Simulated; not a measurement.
## Geometry relaxation, with input and output: Si (part 1 of 2)

The run: geometry relaxation of Si (P6₃/mmc, 8 atoms in the cell). Method and program: DFT, r2SCAN, plane-wave PAW, default files, scalar-relativistic, no spin polarisation.

The structure derives from an entry of the Crystallography Open Database. It belongs to a series of runs on one base structure; here: functional r2SCAN, ions relaxed at fixed cell.

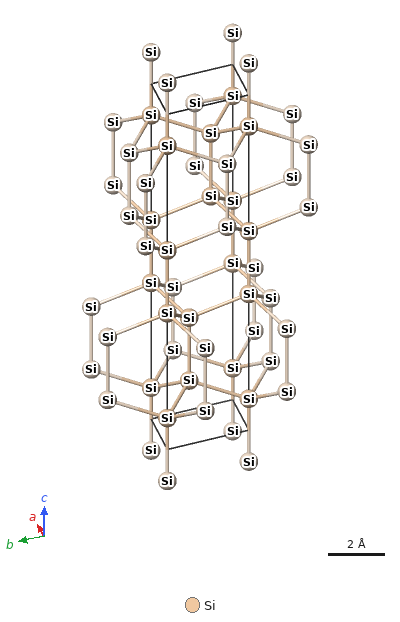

**Figure 1.** The structure as given in the input (ball-and-stick view of the cell of the calculation, seen at an oblique angle; neighbours outside the cell are drawn fainter). Near neighbours in the crystal (not all of them lie inside the picture): Si has 4 Si at 2.33 to 2.38 Å.

### The input
```yaml
crystal:
  lattice:
    - [3.7948, 0.0, 0.0]
    - [-1.8974, 3.2863932023, 0.0]
    - [0.0, 0.0, 12.7099]
  atoms:
    - { symbol: Si, position: [0.0, 0.0, 0.4062] }
    - { symbol: Si, position: [0.0, 0.0, 0.9062] }
    - { symbol: Si, position: [0.0, 0.0, 0.0938] }
    - { symbol: Si, position: [0.0, 0.0, 0.5938] }
    - { symbol: Si, position: [0.3333333333, 0.6666666667, 0.3437] }
    - { symbol: Si, position: [0.6666666667, 0.3333333333, 0.8437] }
    - { symbol: Si, position: [0.3333333333, 0.6666666667, 0.1563] }
    - { symbol: Si, position: [0.6666666667, 0.3333333333, 0.6563] }
kpoints:
  mp_grid: { grid: [10, 10, 3] }
scf:
  occupations: { method: fermi_dirac, width: 0.01 }
hamiltonian:
  xc: r2scan
  pseudopotentials: { kind: paw }
output:
  forces: true
  stress: true
  populations: true
  efg: { contact_densities: true }
relax:
  f_tol: 0.02
  max_steps: 60
```

Run on 1 thread of Arm Neoverse N1, 54 GiB of memory available, shared host.

Launched with:
```bash
dft run input.yaml --threads 1 --pin off --max-ram 3072MiB --backend cpu --events-out ev --progress --plain --runs-dir out
```

### What the program printed
```
Warning: output.stress: scf.convergence.dr2_threshold = 1e-7 eV (the SCF's general default) is looser than the 8e-10 eV advised for a printed stress (1e-10 eV for each atom of the cell: 8). What an SCF threshold leaves in a stress goes as its square root, and in the free energy as the threshold itself, and one threshold admits the most on a small cell: of the crystals measured, under no hybrid functional and no lock of the moments, on runs that ended without the residual-converged pass, on stresses that held no estimate of that error, the worst erred by over 100 MPa in a component at 1e-7 eV an atom and by under 5 at 1e-10. Every solve of this run answers to scf.convergence.dr2_threshold, and the tensor of one is reported: a single SCF on the reported geometry and on this run's grids (its basis.xc_grid and basis.ecutrho_ratio typed), with scf.convergence.dr2_threshold at 8e-10 eV or tighter, prints it and tightens no other solve. Else set scf.convergence.dr2_threshold to 8e-10 eV or tighter. The threshold is an SCF's pass mark: one that does not reach it within its budget of iterations ends unconverged, or closes short of it on a stop that the run arms, and scf.convergence.dr2_threshold's page says what that costs each kind of run
Engine: dft, aarch64-unknown-linux-gnu
Pseudopotentials: kind: paw
Pseudopotential: Si, paw, valence charge 4, recommended cutoff 500 eV (meta_gga), Si.paw
Functional definition: r2SCAN
  parameter k0 = 0.174
  parameter k1 = 0.065
  parameter a1 = 4.9479
  exchange = r2scan_x(k0 = k0, k1 = k1, a1 = a1)
  correlation = r2scan_c
Crystal: 8 atoms, lattice volume = 158.508 Å³
Basis set: ecut = 500 eV, 3923 PW (Γ), exchange–correlation on 120×120×384 points (64 copies of the dense FFT grid, shifted against one another)
Bands: 24, of which v1, the nominal top of the filled ones, is band 16 counted from 1 (15 counted from 0)
Symmetry: 24 space group operations
Space group: P63/mmc (ITA 194), of the structure as read, at distance tolerance 5.4e-5 Å
k-points: 28 of 300
Non-local potential: Si, projectors of the file, l = 0: 2, l = 1: 2, l = 2: 2
PAW form: soft (Blöchl's): semilocal exchange-correlation on the pseudo side does not see the compensation charge
PAW frozen core: Si, regenerated for the run's functional (the file was generated under x = pbe(κ = 0.804, μ = 0.2195149727645171), c = pbe(β = 0.06672455060314922))
PAW one-centre angular grid: Si, 302 points (default); XC on 160 Gauss nodes
Initial density: superposition of atomic densities (neutral atoms: chi_scale 0, normalization atom), corrected by the library's trained network
Initial wavefunctions: pseudopotential atomic-orbital guess
Functional: x = r2scan, c = r2scan; τ floored in thin density (d = 2e-4 eV/Å³)
SCF iter   1: F=—  HF=-5112.386238 eV  |F-HF|=—  |Δ(HF+E_count)|=         —  Δρ=3.44e-3  dr2=1.54e-2  dr2_τ=5.19e-2  ethr=1.77e-3  ⟨swp⟩=7.7  Hψ=4165  notcnv=0
preconditioner: auto → Resta (q_TF=auto, 2.090 Å⁻¹)  ε∞=4.9  [insulator: Δε(μ)=0.767 eV  Ē_g=8.442 eV  σ=0.010 eV  W_gap=1.00  n_scr=26 (ndim 8)  ℏωp=16.7 eV  f_vac=0.000  D(μ)=0.00/eV (n_scr^D=0)  ε∞_Penn≈4.9]
SCF iter   2: F=—  HF=-5112.451929 eV  |F-HF|=—  |Δ(HF+E_count)|=   6.57e-2  Δρ=2.32e-3  dr2=6.44e-3  dr2_τ=2.62e-5  ethr=4.80e-5  ⟨swp⟩=2.9  Hψ=1569  notcnv=0  defer=64
SCF iter   3: F=—  HF=-5112.450868 eV  |F-HF|=—  |Δ(HF+E_count)|=   1.06e-3  Δρ=2.90e-4  dr2=1.02e-4  dr2_τ=7.08e-6  ethr=2.01e-5  ⟨swp⟩=3.0  Hψ=1207  notcnv=0  defer=64
iter 4 did not close the SCF: its close was put off for the readings that it lacked (scf_convergence_deferred on its scf_iter line)
SCF iter   4: F=-5112.450956 eV  HF=-5112.450952 eV  |F-HF|=4.08e-6  |Δ(HF+E_count)|=   8.35e-5  Δρ=6.19e-5  dr2=4.24e-6  dr2_τ=8.47e-8  ethr=3.20e-7  ⟨swp⟩=2.2  Hψ=1037  notcnv=0  defer=64
iter 5 did not close the SCF: its close was put off for the readings that it lacked (scf_convergence_deferred on its scf_iter line)
SCF iter   5: F=-5112.450956 eV  HF=-5112.450956 eV  |F-HF|=1.94e-8  |Δ(HF+E_count)|=   4.80e-6  Δρ=1.07e-5  dr2=3.89e-7  dr2_τ=3.32e-9  ethr=1.32e-8  ⟨swp⟩=2.0  Hψ=1053  notcnv=0  defer=64
SCF iter   6: F=-5112.450957 eV  HF=-5112.450957 eV  |F-HF|=9.96e-9  |Δ(HF+E_count)|=   9.75e-8  Δρ=4.17e-6  dr2=3.17e-8  dr2_τ=3.41e-10  ethr=1.21e-9  ⟨swp⟩=1.8  Hψ=1940  notcnv=0
SCF 1 converged in 6 iterations: F = -5112.450957 eV  dr2 = 3.17e-8
  greatest PAW one-centre occupation: 0.645 electrons in one spin orbital (limit 2), on the Si atom at site 7 (counted from 0), in its partial waves of l = 0
relax step   1: F+E_penalty+E_count = -5112.45095658 eV  Δ(F+E_penalty+E_count) = +0.000e0 eV  max|allowed force component| = 3.466e-1 eV/Å  Δτ_max = 0.0000 Å  (6 SCF iters, dr2 threshold 1.00e-5 eV, accepted)
Initial density: handed on by an earlier stage of this run
Initial wavefunctions: those handed on with the density
iter 1 solved again at ethr=3.72e-6 eV; its pass at ethr=3.10e-3 eV (dr2=1.19e-3 eV) is discarded
SCF iter   1: F=—  HF=-5112.461593 eV  |F-HF|=—  |Δ(HF+E_count)|=         —  Δρ=7.47e-4  dr2=1.35e-3  dr2_τ=1.16e-4  ethr=3.72e-6  ⟨swp⟩=2.6  Hψ=2714  notcnv=0  defer=65
preconditioner: auto → Resta (q_TF=auto, 2.090 Å⁻¹)  ε∞=4.9  [insulator: Δε(μ)=0.783 eV  Ē_g=8.433 eV  σ=0.010 eV  W_gap=1.00  n_scr=26 (ndim 8)  ℏωp=16.7 eV  f_vac=0.000  D(μ)=0.00/eV (n_scr^D=0)  ε∞_Penn≈4.9]
SCF iter   2: F=—  HF=-5112.461965 eV  |F-HF|=—  |Δ(HF+E_count)|=   3.72e-4  Δρ=4.06e-4  dr2=2.06e-4  dr2_τ=8.71e-7  ethr=3.72e-6  ⟨swp⟩=2.0  Hψ=1030  notcnv=0  defer=65
SCF iter   3: F=—  HF=-5112.461997 eV  |F-HF|=—  |Δ(HF+E_count)|=   3.23e-5  Δρ=1.11e-4  dr2=1.43e-5  dr2_τ=1.32e-7  ethr=6.45e-7  ⟨swp⟩=2.6  Hψ=950  notcnv=0  defer=65
SCF iter   4: F=-5112.462003 eV  HF=-5112.462003 eV  |F-HF|=1.71e-7  |Δ(HF+E_count)|=   6.07e-6  Δρ=1.09e-5  dr2=2.72e-7  dr2_τ=2.93e-9  ethr=2.35e-8  ⟨swp⟩=4.0  Hψ=2125  notcnv=0
SCF 2 converged in 4 iterations: F = -5112.462003 eV  dr2 = 2.72e-7
relax step   2: F+E_penalty+E_count = -5112.46200308 eV  Δ(F+E_penalty+E_count) = -1.105e-2 eV  max|allowed force component| = 5.829e-2 eV/Å  Δτ_max = 0.0125 Å  (4 SCF iters, dr2 threshold 7.51e-6 eV, accepted)
SCF iter   1: F=—  HF=-5112.462296 eV  |F-HF|=—  |Δ(HF+E_count)|=         —  Δρ=1.41e-4  dr2=2.95e-5  dr2_τ=4.12e-6  ethr=1.74e-6  ⟨swp⟩=3.1  Hψ=1911  notcnv=0  defer=65
preconditioner: auto → Resta (q_TF=auto, 2.090 Å⁻¹)  ε∞=4.9  [insulator: Δε(μ)=0.775 eV  Ē_g=8.433 eV  σ=0.010 eV  W_gap=1.00  n_scr=26 (ndim 8)  ℏωp=16.7 eV  f_vac=0.000  D(μ)=0.00/eV (n_scr^D=0)  ε∞_Penn≈4.9]
SCF iter   2: F=—  HF=-5112.462350 eV  |F-HF|=—  |Δ(HF+E_count)|=   5.41e-5  Δρ=8.58e-5  dr2=8.29e-6  dr2_τ=3.26e-8  ethr=9.21e-8  ⟨swp⟩=2.7  Hψ=1352  notcnv=0  defer=65
SCF iter   3: F=—  HF=-5112.462352 eV  |F-HF|=—  |Δ(HF+E_count)|=   2.51e-6  Δρ=1.41e-5  dr2=2.97e-7  dr2_τ=5.88e-9  ethr=2.59e-8  ⟨swp⟩=2.0  Hψ=900  notcnv=0  defer=65
SCF iter   4: F=-5112.462352 eV  HF=-5112.462352 eV  |F-HF|=3.11e-9  |Δ(HF+E_count)|=   1.18e-7  Δρ=2.06e-6  dr2=1.03e-8  dr2_τ=6.67e-11  ethr=3.13e-10  ⟨swp⟩=4.0  Hψ=2128  notcnv=0
SCF 3 converged in 4 iterations: F = -5112.462352 eV  dr2 = 1.03e-8
relax step   3: F+E_penalty+E_count = -5112.46235221 eV  Δ(F+E_penalty+E_count) = -3.491e-4 eV  max|allowed force component| = 1.270e-3 eV/Å  Δτ_max = 0.0023 Å  (4 SCF iters, accepted)
NSCF: frozen V_eff on 28 k-points
the band table was solved once a step of the walk had ended and its energy, with any forces and stress, was formed, with the checks that follow a solve (4090 applications of the Hamiltonian). They found nothing against the state; the energy, forces and stress were not computed again (output.eigenvalues in the input reference)
iter 1 solved again at ethr=3.24e-11 eV; its pass at ethr=3.10e-3 eV (dr2=1.04e-8 eV) is discarded
SCF iter   1: F=—  HF=-5112.462352 eV  |F-HF|=—  |Δ(HF+E_count)|=         —  Δρ=2.06e-6  dr2=1.03e-8  dr2_τ=6.67e-11  ethr=3.24e-11  ⟨swp⟩=1.0  Hψ=2464  notcnv=0
preconditioner: auto → Resta (q_TF=auto, 2.090 Å⁻¹)  ε∞=4.9  [insulator: Δε(μ)=0.774 eV  Ē_g=8.433 eV  σ=0.010 eV  W_gap=1.00  n_scr=26 (ndim 8)  ℏωp=16.7 eV  f_vac=0.000  D(μ)=0.00/eV (n_scr^D=0)  ε∞_Penn≈4.9]
SCF iter   2: F=-5112.462352 eV  HF=-5112.462352 eV  |F-HF|=1.94e-9  |Δ(HF+E_count)|=   2.43e-9  Δρ=1.34e-6  dr2=4.27e-9  dr2_τ=2.02e-11  ethr=3.23e-11  ⟨swp⟩=3.0  Hψ=1672  notcnv=0
SCF 4 converged in 2 iterations: F = -5112.462352 eV  dr2 = 4.27e-9
```

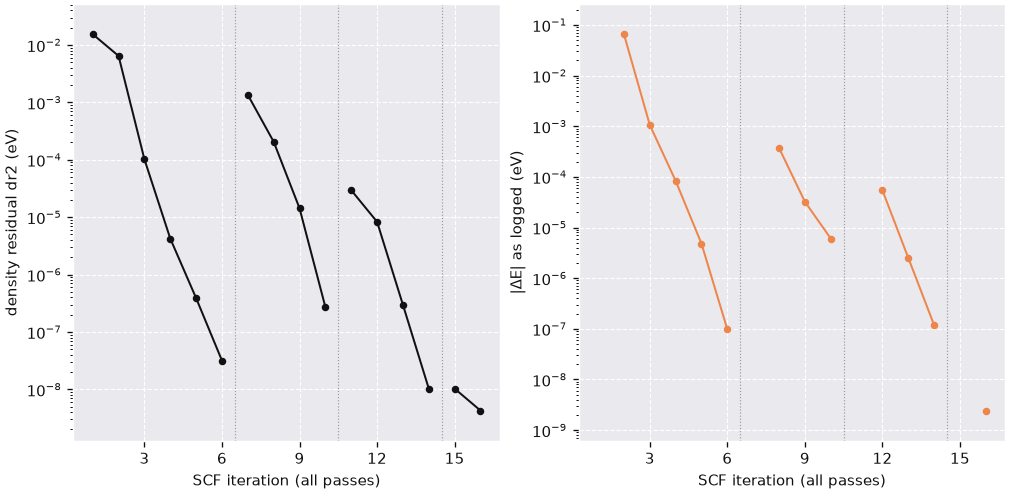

**Figure 2.** Convergence of the self-consistent field: density residual dr2 and size of the energy change against the SCF iteration. Dotted lines part the SCF passes that the log prints in full.

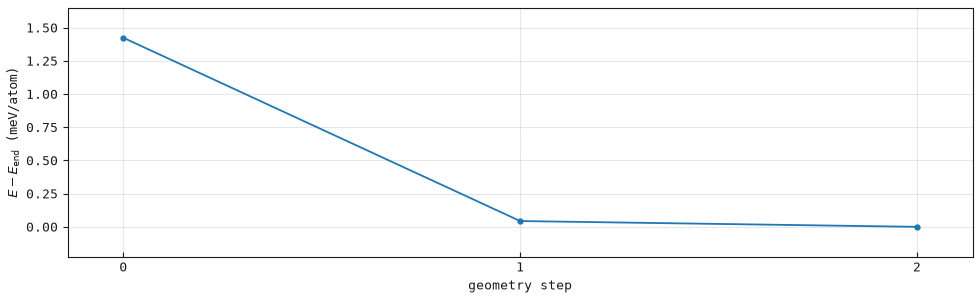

**Figure 3.** Progress of the relaxation, step by step (the first geometry is step 0 here and step 1 in the log). The largest moves, 0.015 Å, are those of Si1, Si2, Si3 and Si4. The lattice vectors keep their values. Among the contacts that change: Si1–Si4 2.384 → 2.355 Å, Si5–Si7 2.382 → 2.375 Å, Si1–Si5 2.330 → 2.337 Å. The space group stays P6_3/mmc (No. 194). After 2 geometry steps the energy has fallen by 1.4 meV per atom. The largest force component goes from 0.35 to 0.0013 eV/Å. (Atoms are counted from 1 in the order of the input.)

Cost: the run behind this (8 atoms in its input) took 88 s (wall time) on one thread of Arm Neoverse N1. The machine was shared, so the time is rough. The program was a development build.
